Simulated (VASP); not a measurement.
# Which native defect does GePd form most easily?

Which native defect is cheapest in GePd, and how does that change with the growth condition? The start is a cell from a database of measured crystal structures.

Method: PBEsol; plane waves and PAW (Pd, Ge), in the first sound run; inputs show where later runs differ, in VASP 6.6.1.

### 1. The host crystal

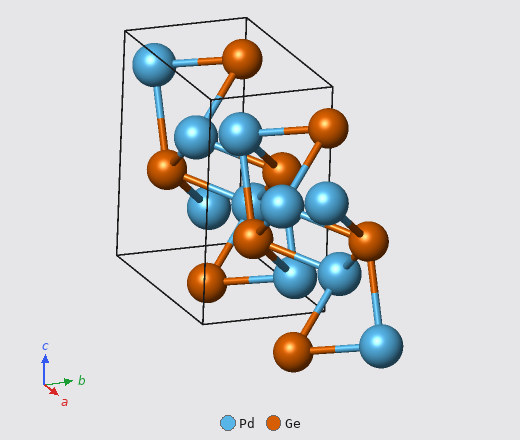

Start, viewed slightly off an axis; palladium blue, germanium orange. 2×1×1 cells are drawn. Some periodic images of atoms are drawn too.

### 2. Relaxing the host crystal

The later steps need the crystal at this functional's own lattice; a raised cutoff keeps the stress reliable while the cell changes.

Input file INCAR:

```
SYSTEM = GePd
PREC = Accurate
ENCUT = 350
EDIFF = 1E-06
NELM = 120
ISMEAR = 0
SIGMA = 0.05
LREAL = .FALSE.
ALGO = Normal
GGA = PS
NBANDS = 36
LORBIT = 11
LWAVE = .FALSE.
LCHARG = .FALSE.
KPAR = 8
IBRION = 2
NSW = 40
ISIF = 3
EDIFFG = -0.02
POTIM = 0.4
```

Input file POSCAR:

```
GePd
1.0
    5.7820000000      0.0000000000      0.0000000000
    0.0000000000      3.4810000000      0.0000000000
    0.0000000000      0.0000000000      6.2590000000
Pd Ge
4 4
Direct
    0.4950000000      0.7500000000      0.3340000000
    0.5050000000      0.2500000000      0.6660000000
    0.0050000000      0.2500000000      0.8340000000
    0.9950000000      0.7500000000      0.1660000000
    0.3100000000      0.7500000000      0.9250000000
    0.6900000000      0.2500000000      0.0750000000
    0.1900000000      0.2500000000      0.4250000000
    0.8100000000      0.7500000000      0.5750000000
```

Input file KPOINTS:

```
Automatic mesh
0
Gamma
4 6 3
0 0 0
```

Potentials, in the order of the species: Pd and Ge (PBE family, release 64).

Launch:

```console
mpirun -np 8 vasp_std
```

What it wrote:

```text
[banner, memory and clock lines left out]
running    8 mpi-ranks, on    1 nodes
 distrk:  each k-point on    1 cores,    8 groups
 distr:  one band on    1 cores,    1 groups

 POSCAR found type information on POSCAR PdGe
 POSCAR found :  2 types and       8 ions
|                                                                             |
|           W    W    AA    RRRRR   N    N  II  N    N   GGGG   !!!           |
|           W    W   A  A   R    R  NN   N  II  NN   N  G    G  !!!           |
|           W    W  A    A  R    R  N N  N  II  N N  N  G       !!!           |
|           W WW W  AAAAAA  RRRRR   N  N N  II  N  N N  G  GGG   !            |
|           WW  WW  A    A  R   R   N   NN  II  N   NN  G    G                |
|           W    W  A    A  R    R  N    N  II  N    N   GGGG   !!!           |
|                                                                             |
|     For optimal performance we recommend to set                             |
|       NCORE = 2 up to number-of-cores-per-socket                            |
|     NCORE specifies how many cores store one orbital (NPAR=cpu/NCORE).      |
|     This setting can greatly improve the performance of VASP for DFT.       |
|     The default, NCORE=1 might be grossly inefficient on modern             |
|     multi-core architectures or massively parallel machines. Do your        |
|     Unfortunately you need to use the default for GW and RPA                |
|     calculations (for HF NCORE is supported but not extensively tested      |
|     yet).                                                                   |
|                                                                             |

|                                                                             |
|               ----> ADVICE to this user running VASP <----                  |
|                                                                             |
|     You enforced a specific xc type in the INCAR file but a different       |
|     [... a line on the potential file left out ...]
|     I HOPE YOU KNOW WHAT YOU ARE DOING!                                     |
|                                                                             |

 LDA part: xc-table for (Slater+PW92), standard interpolation
 POSCAR, INCAR and KPOINTS ok, starting setup
 FFT: planning ... GRIDC
 FFT: planning ... GRID_SOFT
 FFT: planning ... GRID
 WAVECAR not read
 entering main loop
       N       E                     dE             d eps       ncg     rms          rms(c)
DAV:   1     0.236383199188E+03    0.23638E+03   -0.20838E+04  1728   0.104E+03
DAV:   2    -0.376556658885E+02   -0.27404E+03   -0.26485E+03  1944   0.248E+02
DAV:   3    -0.485358720929E+02   -0.10880E+02   -0.10708E+02  2060   0.472E+01
DAV:   4    -0.486739931538E+02   -0.13812E+00   -0.13763E+00  1948   0.528E+00
DAV:   5    -0.486758042579E+02   -0.18111E-02   -0.18108E-02  1972   0.638E-01    0.180E+01
DAV:   6    -0.473312576775E+02    0.13445E+01   -0.81770E+00  1816   0.210E+01    0.783E+00
DAV:   7    -0.470368831728E+02    0.29437E+00   -0.12940E+00  1820   0.891E+00    0.482E+00
DAV:   8    -0.469546031252E+02    0.82280E-01   -0.19835E-01  1884   0.250E+00    0.675E-01
DAV:   9    -0.469500783923E+02    0.45247E-02   -0.17455E-02  1856   0.825E-01    0.225E-01
DAV:  10    -0.469497617415E+02    0.31665E-03   -0.32886E-03  1920   0.329E-01    0.504E-02
DAV:  11    -0.469497528217E+02    0.89198E-05   -0.23318E-04  1852   0.808E-02    0.245E-02
DAV:  12    -0.469497577563E+02   -0.49346E-05   -0.11286E-05  1932   0.198E-02    0.884E-03
DAV:  13    -0.469497555923E+02    0.21640E-05   -0.90554E-07   968   0.545E-03    0.148E-03
DAV:  14    -0.469497554729E+02    0.11941E-06   -0.15908E-07   912   0.183E-03
   1 F= -.46949755E+02 E0= -.46948314E+02  d E =-.469498E+02
 curvature:   0.00 expect dE= 0.000E+00 dE for cont linesearch  0.000E+00
 trial: gam= 0.00000 g(F)=  0.106E+01 g(S)=  0.121E+00 ort = 0.000E+00 (trialstep = 0.100E+01)
 search vector abs. value=  0.118E+01
 bond charge predicted
       N       E                     dE             d eps       ncg     rms          rms(c)
DAV:   1    -0.482661131601E+02   -0.13164E+01   -0.22519E+02  1728   0.727E+01    0.702E+00
DAV:   2    -0.476624086313E+02    0.60370E+00   -0.81551E+00  1820   0.212E+01    0.333E+00
DAV:   3    -0.475244902334E+02    0.13792E+00   -0.62148E-01  1836   0.566E+00    0.184E+00
DAV:   4    -0.474863128600E+02    0.38177E-01   -0.14321E-01  1852   0.157E+00    0.327E-01
DAV:   5    -0.474864813113E+02   -0.16845E-03   -0.33921E-03  1952   0.289E-01    0.182E-01
DAV:   6    -0.474861586215E+02    0.32269E-03   -0.18910E-03  1756   0.213E-01    0.301E-02
DAV:   7    -0.474861647181E+02   -0.60966E-05   -0.69378E-05  1912   0.482E-02    0.148E-02
DAV:   8    -0.474861615569E+02    0.31612E-05   -0.18676E-05  1828   0.240E-02    0.429E-03
DAV:   9    -0.474861619532E+02   -0.39634E-06   -0.91478E-07   896   0.649E-03
   2 F= -.47486162E+02 E0= -.47484166E+02  d E =-.536406E+00
[... from here on, the cycles between the ionic steps are left out ...]
   3 F= -.47486214E+02 E0= -.47484207E+02  d E =-.536458E+00
   4 F= -.47630803E+02 E0= -.47628901E+02  d E =-.144589E+00
   5 F= -.47642482E+02 E0= -.47640531E+02  d E =-.156268E+00
   6 F= -.47655168E+02 E0= -.47653171E+02  d E =-.126859E-01
   7 F= -.47663237E+02 E0= -.47661500E+02  d E =-.207556E-01
   8 F= -.47663283E+02 E0= -.47661538E+02  d E =-.208018E-01
   9 F= -.47665300E+02 E0= -.47663437E+02  d E =-.201620E-02
  10 F= -.47666142E+02 E0= -.47664121E+02  d E =-.285837E-02
  11 F= -.47666511E+02 E0= -.47664522E+02  d E =-.322793E-02
  12 F= -.47667410E+02 E0= -.47665402E+02  d E =-.898436E-03
  13 F= -.47667457E+02 E0= -.47665447E+02  d E =-.945175E-03
 curvature:  -0.92 expect dE=-0.155E-03 dE for cont linesearch -0.137E-09
 trial: gam= 0.06342 g(F)=  0.128E-03 g(S)=  0.409E-04 ort = 0.954E-06 (trialstep = 0.624E+00)
 search vector abs. value=  0.193E-03
 bond charge predicted
       N       E                     dE             d eps       ncg     rms          rms(c)
DAV:   1    -0.476675539134E+02   -0.96673E-04   -0.10760E-02  1728   0.459E-01    0.259E-02
DAV:   2    -0.476675521538E+02    0.17597E-05   -0.17347E-04  1892   0.743E-02    0.134E-02
DAV:   3    -0.476675475730E+02    0.45808E-05   -0.82271E-06  1912   0.165E-02    0.680E-03
DAV:   4    -0.476675463307E+02    0.12423E-05   -0.29076E-06  1220   0.103E-02    0.234E-03
DAV:   5    -0.476675462805E+02    0.50183E-07   -0.40049E-07   868   0.398E-03
  14 F= -.47667546E+02 E0= -.47665541E+02  d E =-.896967E-04
 trial-energy change:   -0.000090  1 .order   -0.000091   -0.000105   -0.000076
 step:   2.2513(harm=  2.2513)  dis= 0.00192  next Energy=   -47.667646 (dE=-0.190E-03)
 reached required accuracy - stopping structural energy minimisation
```

The job ended after 43 s (8 MPI ranks of Intel Xeon 6975P-C (Granite Rapids), shared host; peak memory 1.9 GiB; 5.6 min of CPU time).

The logs omit lines about the potential files and the build; timing stands in the text.

From OUTCAR (step 2):

```text
ion  position               nearest neighbor table
   1  0.495  0.750  0.334-   8 2.36   7 2.54   7 2.54   6 2.63   6 2.63   2 2.71   2 2.71   5 2.77
                             4 3.08   4 3.08
   2  0.505  0.250  0.666-   7 2.36   8 2.54   8 2.54   5 2.63   5 2.63   1 2.71   1 2.71   6 2.77
                             3 3.08   3 3.08
   3  0.005  0.250  0.834-   6 2.36   5 2.54   5 2.54   8 2.63   8 2.63   4 2.71   4 2.71   7 2.77
                             2 3.08   2 3.08
   4  0.995  0.750  0.166-   5 2.36   6 2.54   6 2.54   7 2.63   7 2.63   3 2.71   3 2.71   8 2.77
                             1 3.08   1 3.08
   5  0.310  0.750  0.925-   4 2.36   3 2.54   3 2.54   2 2.63   2 2.63   1 2.77
   6  0.690  0.250  0.075-   3 2.36   4 2.54   4 2.54   1 2.63   1 2.63   2 2.77
   7  0.190  0.250  0.425-   2 2.36   1 2.54   1 2.54   4 2.63   4 2.63   3 2.77
   8  0.810  0.750  0.575-   1 2.36   2 2.54   2 2.54   3 2.63   3 2.63   4 2.77

  LATTYP: Found a simple orthorhombic cell.
 ALAT       =     3.4810000000
 B/A-ratio  =     1.6610169492
 C/A-ratio  =     1.7980465384

 Subroutine GETGRP returns: Found  8 space group operations
 (whereof  2 operations were pure point group operations)

The static configuration has the point symmetry S_2 .
 The point group associated with its full space group is D_2h.

 Found     24 irreducible k-points:

   k-points           NKPTS =     24   k-points in BZ     NKDIM =     24   number of bands    NBANDS=     36

   dimension x,y,z NGX =    36 NGY =   24 NGZ =   40
   dimension x,y,z NGXF=    72 NGYF=   48 NGZF=   80

   ENCUT  =  350.0 eV  25.72 Ry    5.07 a.u.   8.82  5.31  9.55*2*pi/ulx,y,z

   NELECT =      56.0000    total number of electrons

 k-points in reciprocal lattice and weights: Automatic mesh
   0.00000000  0.00000000  0.00000000       0.014
   0.25000000  0.00000000  0.00000000       0.028
   0.50000000  0.00000000  0.00000000       0.014
   0.00000000  0.16666667  0.00000000       0.028
   0.25000000  0.16666667  0.00000000       0.056
   0.50000000  0.16666667  0.00000000       0.028
   0.00000000  0.33333333  0.00000000       0.028
   0.25000000  0.33333333  0.00000000       0.056
   0.50000000  0.33333333  0.00000000       0.028
[...]
0.25000000  0.50000000  0.33333333       0.056
   0.50000000  0.50000000  0.33333333       0.028

 average (electrostatic) potential at core
       1 -73.0523       2 -73.0523       3 -73.0523       4 -73.0523       5 -28.4711
       6 -28.4711       7 -28.4711       8 -28.4711

 E-fermi :   8.1846

 k-point     1 :       0.0000    0.0000    0.0000
  band No.  band energies     occupation
    ...
     24       5.4693      2.00000
     25       6.0627      2.00000
     26       6.7420      2.00000
     27       6.9880      2.00000
     28       7.7774      2.00000
     29       8.7201      0.00000
     30       9.1792      0.00000
     31      12.0203      0.00000
     32      12.0697      0.00000
     33      12.1422      0.00000
    ...

 k-point     2 :       0.2500    0.0000    0.0000
  band No.  band energies     occupation
    ...
     23       5.4991      2.00000
     24       5.5788      2.00000
     25       5.7325      2.00000
     26       6.2305      2.00000
     27       7.2754      2.00000
     28       8.5248      0.00000
     29       9.4634      0.00000
     30      10.4264      0.00000
     31      10.8299      0.00000
     32      11.6416      0.00000
    ...

 k-point     3 :       0.5000    0.0000    0.0000
  band No.  band energies     occupation
    ...
     22       5.0733      2.00000
     23       5.5624      2.00000
     24       5.5624      2.00000
     25       5.6515      2.00000
     26       5.6515      2.00000
     27       8.7152      0.00000
     28       8.7152      0.00000
     29      10.0957      0.00000
     30      10.0957      0.00000
     31      10.8267      0.00000
    ...

  Total        0.0062849      0.0693538     -0.0254730     -0.0000000      0.0000000      0.0000000
  in kB        0.0795538      0.8778796     -0.3224375     -0.0000000      0.0000000      0.0000000
  external PRESSURE =       0.2116653 kB  Pullay stress =       0.0000000 kB

  energy-cutoff  :      350.00
  volume of cell :      126.57
      direct lattice vectors                 reciprocal lattice vectors
     5.735303435 -0.000000000  0.000000000     0.174358691 -0.000000000  0.000000000
     0.000000000  3.554095507  0.000000000     0.000000000  0.281365540  0.000000000
     0.000000000  0.000000000  6.209553437     0.000000000  0.000000000  0.161042176

 POSITION                                       TOTAL-FORCE (eV/Angst)
 -----------------------------------------------------------------------------------
      2.83834      2.66557      1.92826         0.010523     -0.000000     -0.012339
      2.89696      0.88852      4.28129        -0.010523      0.000000      0.012339
      0.02931      0.88852      5.03304        -0.010523      0.000000     -0.012339
      5.70599      2.66557      1.17651         0.010523     -0.000000      0.012339
      1.80377      2.66557      5.71082         0.010899     -0.000000     -0.004696
      3.93153      0.88852      0.49873        -0.010899      0.000000      0.004696
      1.06388      0.88852      2.60604        -0.010899      0.000000     -0.004696
      4.67143      2.66557      3.60351         0.010899     -0.000000      0.004696
 -----------------------------------------------------------------------------------
    total drift:                               -0.000000      0.000000      0.000000

  FREE ENERGIE OF THE ION-ELECTRON SYSTEM (eV)
  ---------------------------------------------------
  free  energy   TOTEN  =       -47.6675462805 eV

  energy  without entropy=      -47.6635353982  energy(sigma->0) =      -47.66554084

 reached required accuracy - stopping structural energy minimisation

 total charge
# of ion       s       p       d       tot
------------------------------------------
    1        0.482   0.595   8.576   9.653
    2        0.482   0.595   8.576   9.653
    3        0.482   0.595   8.576   9.653
    4        0.482   0.595   8.576   9.653
    5        1.150   1.115   0.102   2.367
    6        1.150   1.115   0.102   2.367
    7        1.150   1.115   0.102   2.367
    8        1.150   1.115   0.102   2.367
--------------------------------------------------
tot          6.528   6.840  34.713  48.081

[... 3 further parts left out ...]
```

The k-mesh is coarse for a metal. The PAW data sets were made with PBE, which is usual practice but a small mismatch for other functionals. The data set Ge keeps the semicore shell frozen, which is cheaper and a little less accurate. The run keeps the 8 symmetry operations of its start, so it cannot find a distortion of lower symmetry.

The steps of the relaxation:

```
step  energy less that of the first step (eV)  largest force (eV/Å)  pressure (GPa)  volume (Å³)
   1                                   0.0000                2.3145            3.68       125.98
   2                                  -0.5364                0.5760           -5.62       131.32
   3                                  -0.5365                0.5664           -5.67       131.37
   4                                  -0.6810                0.2350            2.34       124.39
   5                                  -0.6927                0.1734            0.39       125.80
   6                                  -0.7054                0.1246            0.27       126.01
   7                                  -0.7135                0.1095            0.10       126.36
   8                                  -0.7135                0.1059            0.11       126.34
   9                                  -0.7155                0.0745           -0.11       126.56
  10                                  -0.7164                0.0392           -0.68       127.13
  11                                  -0.7168                0.0300           -0.50       126.93
  12                                  -0.7177                0.0245           -0.08       126.64
  13                                  -0.7177                0.0232            0.03       126.57
  14                                  -0.7178                0.0162            0.02       126.57
```

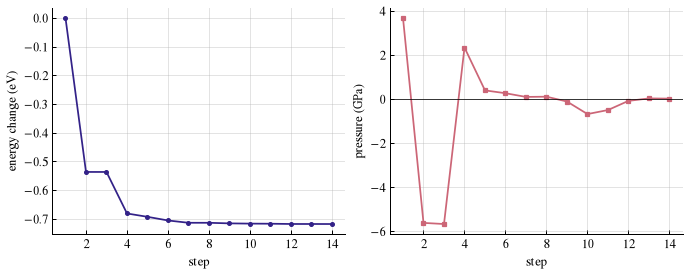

Energy and pressure along the relaxation.

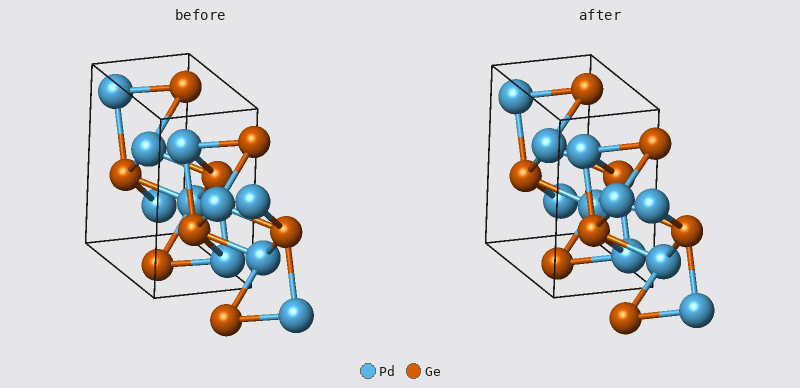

The structure before and after the relaxation, drawn at the same scale.

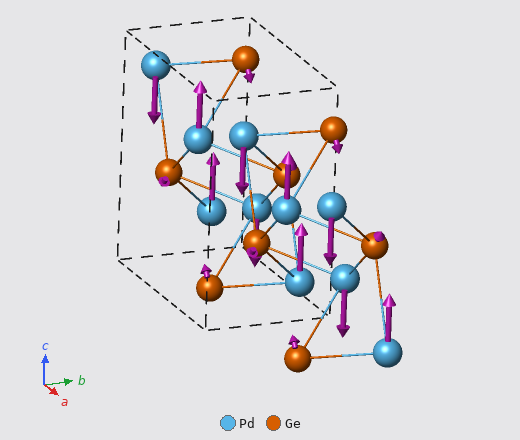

Displacements in the relaxation, exaggerated, measured against the changing cell; the longest in the cell stands for 0.15 Å. 2×1×1 cells are drawn. Some periodic images of atoms are drawn too.

```
conventional cell, symmetrised  before  after  change
                         a (Å)   5.782  5.735  -0.8 %
                         b (Å)   3.481  3.554  +2.1 %
                         c (Å)   6.259  6.210  -0.8 %
              volume (Å³/atom)   15.75  15.82  +0.5 %
```

The atoms that moved most (Å, as changes of fractional coordinates times the final cell):

```
atom      dx     dy      dz  length
 Pd1  -0.001  0.000  -0.146   0.146
 Pd4  -0.001  0.000   0.146   0.146
 Pd2   0.001  0.000   0.146   0.146
 Pd3   0.001  0.000  -0.146   0.146
 Ge5   0.026  0.000  -0.033   0.042
 Ge8   0.026  0.000   0.033   0.042
 Ge7  -0.026  0.000  -0.033   0.042
 Ge6  -0.026  0.000   0.033   0.042
```

Final coordinates:

```xyz
8
Lattice="5.7353 0.0000 0.0000 0.0000 3.5541 0.0000 0.0000 0.0000 6.2096" Properties=species:S:1:pos:R:3 pbc="T T T"
Pd    2.8383    2.6656    1.9283
Pd    2.8970    0.8885    4.2813
Pd    0.0293    0.8885    5.0330
Pd    5.7060    2.6656    1.1765
Ge    1.8038    2.6656    5.7108
Ge    3.9315    0.8885    0.4987
Ge    1.0639    0.8885    2.6060
Ge    4.6714    2.6656    3.6035
```

Numbers from this step:

```yaml
electronic_cycles: 99
electrons: 56
free_energy_toten: -47.67 eV
energy_at_zero_smearing: -47.67 eV
fermi_energy: 8.185 eV
metallic: yes
```

The run ended after 14 ionic steps, 0.718 eV below its first step, once forces and stress met EDIFFG = -0.02.

[end of part 1 of 7]

[Lines on the potential files, build, host, timing and source positions are cut from VASP's logs without a mark.]

[Logs are printed without paths, hosts, clocks, repeated set-up lines and the standing remarks that a program may print on its own settings, such as how far it seeks lower states.]

[Hosts, paths, dates, database ids (printed as entryN), source tags and the programs' standing remarks are cut or masked in the printed files.]

[Runs that stopped without an error message from VASP are left out.]

[In band tables of VASP the shares of atoms and orbitals are scaled to a sum of 1 inside the atoms' spheres.]
